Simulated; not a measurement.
Single-point calculation, with input and output: CH3BLi

System: CH3BLi, multiplicity 2.
Method: UKS r2SCAN-D4/def2-TZVPP.

The geometry comes from this level: PBE0-D4/def2-TZVP.

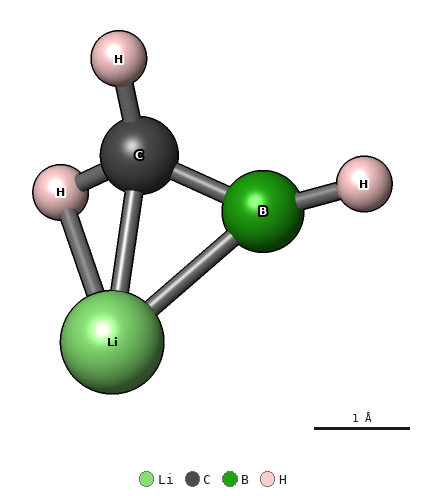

Fig. 1: The structure (ball-and-stick view, seen at a tilt). Sticks mark near contacts.

Input file
```yaml
crystal:
  periodic: [false, false, false]
  atoms:
    - {symbol: Li, position_ang: [-1.505221, -0.049274, 0.929166]}
    - {symbol: C, position_ang: [0.210278, 0.489033, -0.014965]}
    - {symbol: B, position_ang: [-0.068053, -0.871191, -0.389542]}
    - {symbol: H, position_ang: [0.524131, -1.879118, -0.614885]}
    - {symbol: H, position_ang: [1.229159, 0.851464, 0.127611]}
    - {symbol: H, position_ang: [-0.494619, 1.333755, -0.026068]}
basis:
  gaussian: {orbitals: def2-TZVPP}
magnetization: {spin_polarized: true, initial_magnetization: 1}
hamiltonian: {xc: r2scan, dispersion: d4}
```

Hardware: 2 threads of Intel Xeon, 54 GiB of memory available, shared host.

Launched with:
```bash
dft run in.yaml --threads 2 --pin off --events-out ev --progress --plain --max-ram 4352MiB
```

What the program printed
```
Functional definition: r2SCAN
  name "r2SCAN"
  cite "Furness, Kaplan, Ning, Perdew & Sun, J. Phys. Chem. Lett. 11, 8208 (2020) doi:10.1021/acs.jpclett.0c02405"
  cite "Furness, Kaplan, Ning, Perdew & Sun, J. Phys. Chem. Lett. 11, 9248 (2020) doi:10.1021/acs.jpclett.0c03077"
  parent r2scan
  parameter k0 = 0.174
  parameter k1 = 0.065
  parameter a1 = 4.9479
  exchange = r2scan_x(k0 = k0, k1 = k1, a1 = a1)
  correlation = r2scan_c
671 factors; their error is unknown
mean field evaluation 1: about -1953.8139 eV, gradient 4.5e1 eV
mean field evaluation 2: about -1918.8434 eV, gradient 7.3e1 eV
mean field evaluation 4: about -1964.1100 eV, gradient 4.5e0 eV
mean field evaluation 8: about -1964.2328 eV, gradient 1.6e-1 eV
mean field evaluation 16: about -1964.2243 eV, gradient 5.1e-3 eV
mean field -1964.22434167 eV, -72.1839131574 hartree, gradient 2.5e-5 eV, S^2 0.756450; 0 other end points of the search recorded, 0 dependent functions left out
reference -1964.22436425 eV, -72.1839139870 hartree; 9, 8 occupied and 114, 115 virtual orbitals, 671 factors
Total energy: -1964.23887816 eV, -72.1844473633 hartree
```

Summary

```tsv
quantity	value
outcome	converged
total energy	−1964.2389 eV
mean-field energy	−1964.2244 eV
dispersion energy	−0.0145 eV
⟨S²⟩	0.756
SCF solution under orbital rotations	stable
wall time	1.8 s (CPU time 3.3 s)
peak memory	0.23 GiB
```
